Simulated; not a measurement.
# Cd on the Al site in AlP: how the atoms around it move

Cd on the Al site in AlP, a crystal with space group F4̄3m: charge state +1, in a supercell of 54 atoms. The atoms were relaxed with r²SCAN.

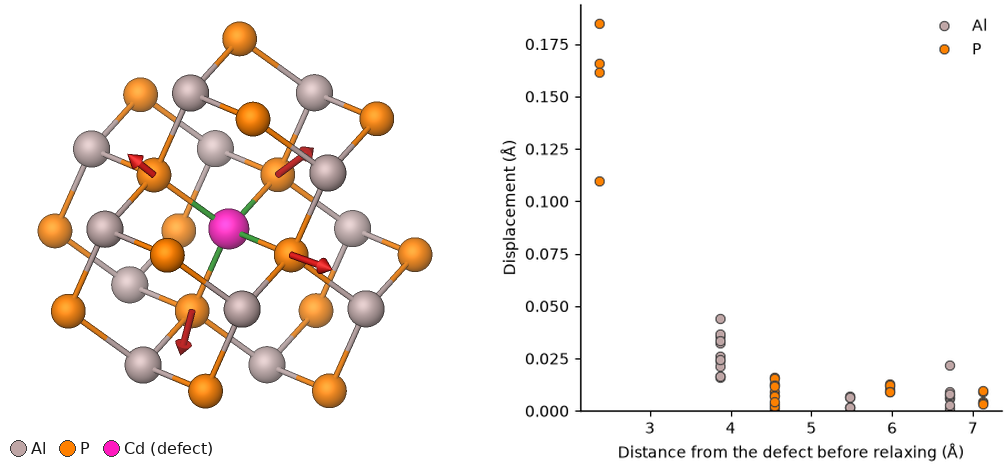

Left: the surroundings of the defect before relaxing, with arrows 8 times as long as the displacements. Right: how far each other atom moves.

The nearest neighbours of the Cd atom are four P. Their distance from it grows from 2.37 to 2.53 Å on average. They don't all do so alike: afterwards they lie between 2.47 and 2.57 Å away. The largest displacement of another atom is 0.18 Å; beyond 5.8 Å, half the shortest distance between a defect and its periodic image, no atom moves by more than 0.03 Å.

The run (relaxation of atoms, r2SCAN, Al26CdP27, 54 atoms, charge +1, k-mesh 2×2×2, cutoff 500 eV) took 6.8 min on 4 threads of Intel Xeon Platinum 8259CL at 2.50GHz (Skylake/Cascade Lake), shared host.
